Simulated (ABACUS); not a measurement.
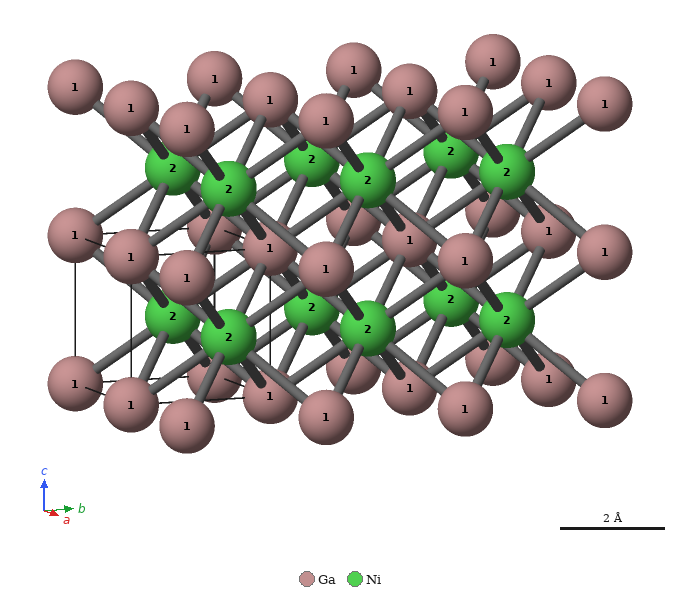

*The structure (ball-and-stick view of the cell of the calculation, repeated 2 × 3 × 2, seen slightly off an axis; atoms are numbered from 1 in the order of the input).*

# Single-point calculation at one volume of an equation of state of GaNi (part 1 of 3)

GaNi (2 atoms in the cell), computed with Kohn-Sham DFT of a periodic cell, PBE, PseudoDojo NC SR 0.4.1 PBE standard, spin-polarised (ABACUS 3.10.1).

The structure derives from an entry of the Crystallography Open Database. It belongs to a series of runs on one base structure; here: volume scaled by 1.02.

### Input file
```
INPUT_PARAMETERS
suffix              GaNi
calculation         scf
basis_type          lcao
pseudo_dir          ./
orbital_dir         ./
symmetry            1
dft_functional      pbe
ecutwfc             100
pseudo_rcut         10
nspin               2
nbands              19
ks_solver           genelpa
smearing_method     fd
smearing_sigma      0.00367493
scf_thr             1e-07
scf_nmax            100
mixing_type         broyden
mixing_beta         0.4
cal_force           1
cal_stress          1
out_mul             1
```

### File STRU
```
ATOMIC_SPECIES
Ga 69.7230 Ga.upf
Ni 58.6934 Ni.upf

NUMERICAL_ORBITAL
Ga_confined-atom_8au_1s1p1d.orb
Ni_confined-atom_7au_2s1p1d.orb

LATTICE_CONSTANT
1.8897261246

LATTICE_VECTORS
2.9051131398 0.0000000000 0.0000000000
0.0000000000 2.9051131398 0.0000000000
0.0000000000 0.0000000000 2.9051131398

ATOMIC_POSITIONS
Direct

Ga
0.0
1
0.0000000000 0.0000000000 0.0000000000 1 1 1 mag 0

Ni
0.0
1
0.5000000000 0.5000000000 0.5000000000 1 1 1 mag 1
```

### File KPT
```
K_POINTS
0
Gamma
9 9 9 0 0 0
```

Run on 4 threads of Intel Xeon @ 2.50GHz (Skylake/Cascade Lake), 16 GiB of memory available, shared host.

Run as:
```bash
OMP_NUM_THREADS=1 mpirun -np 4 abacus > log
```

### Log
```
ABACUS v3.10.1

               Atomic-orbital Based Ab-initio Computation at UStc

 ------------------------------------------------------------------------------------

 READING GENERAL INFORMATION
                           global_out_dir = OUT.GaNi/
                           global_in_card = INPUT
                               pseudo_dir = ./
                              orbital_dir = ./
                                    DSIZE = 4
                                    GSIZE = 1

 READING UNITCELL INFORMATION
                                    ntype = 2
                  lattice constant (Bohr) = 1.88973
              lattice constant (Angstrom) = 1

 READING ATOM TYPE 1
                               atom label = Ga
                      L=0, number of zeta = 1
                      L=1, number of zeta = 1
                      L=2, number of zeta = 1
             number of atom for this type = 1
               magnetization of element 1 = 0

 READING ATOM TYPE 2
                               atom label = Ni
                      L=0, number of zeta = 2
                      L=1, number of zeta = 1
                      L=2, number of zeta = 1
             number of atom for this type = 1
               magnetization of element 2 = 1

                        TOTAL ATOM NUMBER = 2
DIRECT COORDINATES
    atom                   x                   y                   z     mag                  vx                  vy                  vz
taud_Ga1            0.0000000000        0.0000000000        0.0000000000  0.0000        0.0000000000        0.0000000000        0.0000000000
taud_Ni1            0.5000000000        0.5000000000        0.5000000000  1.0000        0.0000000000        0.0000000000        0.0000000000

                          Volume (Bohr^3) = 165.457
                             Volume (A^3) = 24.5182

 Lattice vectors: (Cartesian coordinate: in unit of a_0)
             +2.90511                  +0                  +0
                   +0            +2.90511                  +0
                   +0                  +0            +2.90511
 Reciprocal vectors: (Cartesian coordinate: in unit of 2 pi/a_0)
            +0.344221                  -0                  +0
                   -0           +0.344221                  -0
                   +0                  -0           +0.344221
 The esolver type has been set to : ksdft_lcao

                PAO radial cut off (Bohr) = 10

 Read in pseudopotential file is Ga.upf
                     pseudopotential type = NC
          exchange-correlation functional = PBE
                 nonlocal core correction = 1
                        valence electrons = 13
                                     lmax = 2
                           number of zeta = 3
                     number of projectors = 6
                           L of projector = 0
                           L of projector = 0
                           L of projector = 1
                           L of projector = 1
                           L of projector = 2
                           L of projector = 2
                PAO radial cut off (Bohr) = 10

 Read in pseudopotential file is Ni.upf
                     pseudopotential type = NC
          exchange-correlation functional = PBE
                 nonlocal core correction = 1
                        valence electrons = 18
                                     lmax = 2
                           number of zeta = 4
                     number of projectors = 6
                           L of projector = 0
                           L of projector = 0
                           L of projector = 1
                           L of projector = 1
                           L of projector = 2
                           L of projector = 2
     initial pseudo atomic orbital number = 19
 The readin total magnetization is 1

 SETUP THE ELECTRONS NUMBER
            electron number of element Ga = 13
      total electron number of element Ga = 13
            electron number of element Ni = 18
      total electron number of element Ni = 18
            AUTOSET number of electrons:  = 31
                           occupied bands = 16
                                   NLOCAL = 19
                                   NBANDS = 19
                                   NBANDS = 19
                                   NLOCAL = 19

%%%%%%%%%%%%%%%%%%%%%%%%%%%%%%%%%%%%%%%%%%%%%%%%%%%%%%%%%%%%%%%%%%%%%%%%%%%%%%%%%%%%%%%%%%%%%%%%%%%%%%%%%%
 Warning: the number of valence electrons in pseudopotential > 3 for Ga: [Ar] 3d10 4s2 4p1
 Warning: the number of valence electrons in pseudopotential > 10 for Ni: [Ar] 3d8 4s2
 Pseudopotentials with additional electrons can yield (more) accurate outcomes, but may be less efficient.
 If you're confident that your chosen pseudopotential is appropriate, you can safely ignore this warning.
%%%%%%%%%%%%%%%%%%%%%%%%%%%%%%%%%%%%%%%%%%%%%%%%%%%%%%%%%%%%%%%%%%%%%%%%%%%%%%%%%%%%%%%%%%%%%%%%%%%%%%%%%%

 SETUP THE PLANE WAVE BASIS
 energy cutoff for charge/potential (unit:Ry) = 400
            fft grid for charge/potential = [ 36, 36, 36 ]
                        fft grid division = [ 3, 3, 3 ]
        big fft grid for charge/potential = [ 12, 12, 12 ]
                                     nbxx = 432
                                     nrxx = 11664

 SETUP PLANE WAVES FOR CHARGE/POTENTIAL
                    number of plane waves = 22335
                         number of sticks = 965

 PARALLEL PW FOR CHARGE/POTENTIAL
     PROC   COLUMNS(POT)             PW
        1            242           5584
        2            242           5584
        3            240           5584
        4            241           5583
 --------------- sum -------------------
        4            965          22335
                            number of |g| = 251
                                  max |g| = 36.1388
                                  min |g| = 0.118488

----------- Double Check Mixing Parameters Begin ------------
mixing_type: broyden
mixing_beta: 0.4
mixing_gg0: 1
mixing_gg0_min: 0.1
mixing_beta_mag: 1.6
mixing_gg0_mag: 0
mixing_ndim: 8
----------- Double Check Mixing Parameters End ------------

 LATTICE VECTORS: (CARTESIAN COORDINATE: IN UNIT OF A0)
             +2.90511                  +0                  +0
                   +0            +2.90511                  +0
                   +0                  +0            +2.90511
                       right hand lattice = 1
                                   NORM_A = 2.90511
                                   NORM_B = 2.90511
                                   NORM_C = 2.90511
                           ALPHA (DEGREE) = 90
                           BETA  (DEGREE) = 90
                           GAMMA (DEGREE) = 90

 The lattice vectors have been changed (STRU_SIMPLE.cif)

(for optimal symmetric configuration:)
                             BRAVAIS TYPE = 1
                     BRAVAIS LATTICE NAME = 01. Cubic P (simple)
                                    ibrav = 1
                                    IBRAV = 1
                                  BRAVAIS = SIMPLE CUBIC
                       LATTICE CONSTANT A = 2.90511
Original cell was already a primitive cell.
                        ROTATION MATRICES = 48
              PURE POINT GROUP OPERATIONS = 48
                   SPACE GROUP OPERATIONS = 48
                              POINT GROUP = O_h
               POINT GROUP IN SPACE GROUP = O_h

 SETUP K-POINTS
                                    nspin = 2
                   Input type of k points = Monkhorst-Pack(Gamma)
                                   nkstot = 729
                       right hand lattice = 1
(for reciprocal lattice: )
                             BRAVAIS TYPE = 1
                     BRAVAIS LATTICE NAME = 01. Cubic P (simple)
                                    ibrav = 1
                       right hand lattice = 1
(for k-lattice: )
                             BRAVAIS TYPE = 1
                     BRAVAIS LATTICE NAME = 01. Cubic P (simple)
                                    ibrav = 1
                       right hand lattice = 1
                        ROTATION MATRICES = 48
                               nkstot_ibz = 35
K-POINTS REDUCTION ACCORDING TO SYMMETRY
     IBZ    DIRECT_X    DIRECT_Y    DIRECT_Z  WEIGHT  ibz2bz
       1  0.00000000  0.00000000  0.00000000  0.0014       0
       2  0.11111111  0.00000000  0.00000000  0.0082       1
       3  0.22222222  0.00000000  0.00000000  0.0082       2
       4  0.33333333  0.00000000  0.00000000  0.0082       3
       5  0.44444444  0.00000000  0.00000000  0.0082       4
       6  0.11111111  0.11111111  0.00000000  0.0165      10
       7  0.22222222  0.11111111  0.00000000  0.0329      11
       8  0.33333333  0.11111111  0.00000000  0.0329      12
       9  0.44444444  0.11111111  0.00000000  0.0329      13
      10  0.22222222  0.22222222  0.00000000  0.0165      20
      11  0.33333333  0.22222222  0.00000000  0.0329      21
      12  0.44444444  0.22222222  0.00000000  0.0329      22
      13  0.33333333  0.33333333  0.00000000  0.0165      30
      14  0.44444444  0.33333333  0.00000000  0.0329      31
      15  0.44444444  0.44444444  0.00000000  0.0165      40
      16  0.11111111  0.11111111  0.11111111  0.0110      91
      17  0.22222222  0.11111111  0.11111111  0.0329      92
      18  0.33333333  0.11111111  0.11111111  0.0329      93
      19  0.11111111  0.11111111  0.44444444  0.0329      94
      20  0.22222222  0.22222222  0.11111111  0.0329     101
      21  0.33333333  0.11111111  0.22222222  0.0658     102
      22  0.44444444  0.22222222  0.11111111  0.0658     103
      23  0.33333333  0.11111111  0.33333333  0.0329     111
      24  0.44444444  0.33333333  0.11111111  0.0658     112
      25  0.44444444  0.44444444  0.11111111  0.0329     121
      26  0.22222222  0.22222222  0.22222222  0.0110     182
      27  0.22222222  0.22222222  0.33333333  0.0329     183
      28  0.44444444  0.22222222  0.22222222  0.0329     184
      29  0.33333333  0.33333333  0.22222222  0.0329     192
      30  0.44444444  0.33333333  0.22222222  0.0658     193
[... 5 further k points ...]

                               nkstot now = 35
[... K-POINTS DIRECT COORDINATES: 35 rows ...]

           k-point number in this process = 35
       minimum distributed K point number = 35
[... stars of the k points ...]
                             nks(nspin=2) = 70
                          nkstot(nspin=2) = 70

[... K-POINTS CARTESIAN COORDINATES: 70 rows ...]

[... K-POINTS DIRECT COORDINATES: 70 rows ...]

 SETUP PLANE WAVES FOR WAVE FUNCTIONS
     energy cutoff for wavefunc (unit:Ry) = 100
              fft grid for wave functions = [ 36, 36, 36 ]
                    number of plane waves = 3695
                         number of sticks = 293

 PARALLEL PW FOR WAVE FUNCTIONS
     PROC   COLUMNS(POT)             PW
        1             74            924
        2             74            924
        3             72            924
        4             73            923
 --------------- sum -------------------
        4            293           3695

 SET NONLOCAL PSEUDOPOTENTIAL PROJECTORS
 SET NONLOCAL PSEUDOPOTENTIAL PROJECTORS
 max number of nonlocal projetors among all species is 6

 -------------------------------------------
 SELF-CONSISTENT
 -------------------------------------------

 SETUP SEARCHING RADIUS FOR PROGRAM TO SEARCH ADJACENT ATOMS
                  longest orb rcut (Bohr) = 8
   longest nonlocal projector rcut (Bohr) = 1.94
                     search radius (Bohr) = 19.9
              searching radius is (Bohr)) = 19.9
         searching radius unit is (Bohr)) = 1.89
                         PeriodicBoundary = 1
                        Radius(unit:lat0) = 10.5
                                   glayer = [ 5, 5, 5 ]
                             glayer_minus = [ 4, 4, 4 ]

Find the coordinate range of the input atom(unit:lat0).
                                  min_tau = [ -11.6, -11.6, -11.6 ]
                                  max_tau = [ 13.1, 13.1, 13.1 ]
                                BoxNumber = [ 9, 9, 9 ]

 SETUP EXTENDED REAL SPACE GRID FOR GRID INTEGRATION
                          real space grid = [ 36, 36, 36 ]
                 big cell numbers in grid = [ 12, 12, 12 ]
             meshcell numbers in big cell = [ 3, 3, 3 ]
                        extended fft grid = [ 18, 18, 18 ]
                dimension of extened grid = [ 49, 49, 49 ]
                            UnitCellTotal = 125
              Atom number in sub-FFT-grid = 2
    Local orbitals number in sub-FFT-grid = 19
                                ParaV.nnr = 13600
                                 init_chg = atomic

 LCAO ALGORITHM --------------- ION=   1  ELEC=   1--------------------------------
          total magnetism (Bohr mag/cell) = 0.112067
       absolute magnetism (Bohr mag/cell) = 0.11665
                        nelec for spin up = 15.556
                      nelec for spin down = 15.444

 Density error is 0.0667756676003
----------------------------------------------------------
     Energy           Rydberg                 eV
----------------------------------------------------------
 E_KohnSham     -488.1855183599      -6642.1047307789
 E_Harris       -475.1600374960      -6464.8839718391
 E_Fermi        1.2423329107         16.9028063983
----------------------------------------------------------

 LCAO ALGORITHM --------------- ION=   1  ELEC=   2--------------------------------
          total magnetism (Bohr mag/cell) = -0.280586
       absolute magnetism (Bohr mag/cell) = 0.280722
                        nelec for spin up = 15.3597
                      nelec for spin down = 15.6403

 Density error is 0.0337869333514
----------------------------------------------------------
     Energy           Rydberg                 eV
----------------------------------------------------------
 E_KohnSham     -488.3397667689      -6644.2033880480
 E_Harris       -493.7213501432      -6717.4235862012
 E_Fermi        1.4601256842         19.8660291007
----------------------------------------------------------

 LCAO ALGORITHM --------------- ION=   1  ELEC=   3--------------------------------
          total magnetism (Bohr mag/cell) = -0.165308
       absolute magnetism (Bohr mag/cell) = 0.165346
                        nelec for spin up = 15.4173
                      nelec for spin down = 15.5827

 Density error is 0.0105554346433
----------------------------------------------------------
     Energy           Rydberg                 eV
----------------------------------------------------------
 E_KohnSham     -488.3685474670      -6644.5949695345
 E_Harris       -486.8113547755      -6623.4082760465
 E_Fermi        1.3701247901         18.6415041168
----------------------------------------------------------

 LCAO ALGORITHM --------------- ION=   1  ELEC=   4--------------------------------
          total magnetism (Bohr mag/cell) = -0.110723
       absolute magnetism (Bohr mag/cell) = 0.110733
                        nelec for spin up = 15.4446
                      nelec for spin down = 15.5554

 Density error is 0.0072497418237
----------------------------------------------------------
     Energy           Rydberg                 eV
----------------------------------------------------------
 E_KohnSham     -488.3680161143      -6644.5877401105
 E_Harris       -487.8253781613      -6637.2047719979
 E_Fermi        1.3836963323         18.8261544211
----------------------------------------------------------

 LCAO ALGORITHM --------------- ION=   1  ELEC=   5--------------------------------
          total magnetism (Bohr mag/cell) = 0.0481884
       absolute magnetism (Bohr mag/cell) = 0.048191
                        nelec for spin up = 15.5241
                      nelec for spin down = 15.4759

 Density error is 0.00199600609673
----------------------------------------------------------
     Energy           Rydberg                 eV
----------------------------------------------------------
 E_KohnSham     -488.3689493903      -6644.6004379811
 E_Harris       -488.7711883997      -6650.0731804672
 E_Fermi        1.3969327372         19.0062449485
----------------------------------------------------------

 LCAO ALGORITHM --------------- ION=   1  ELEC=   6--------------------------------
          total magnetism (Bohr mag/cell) = 0.0227729
       absolute magnetism (Bohr mag/cell) = 0.0227754
                        nelec for spin up = 15.5114
                      nelec for spin down = 15.4886

 Density error is 0.00050578229273
----------------------------------------------------------
     Energy           Rydberg                 eV
```

Time and hardware: the PBE equation of state behind this (2 atoms in its input) took 9.2 s of wall time on 4 MPI ranks of Intel Xeon Platinum 8259CL (Skylake/Cascade Lake). The machine was shared with other jobs, which can slow a run.
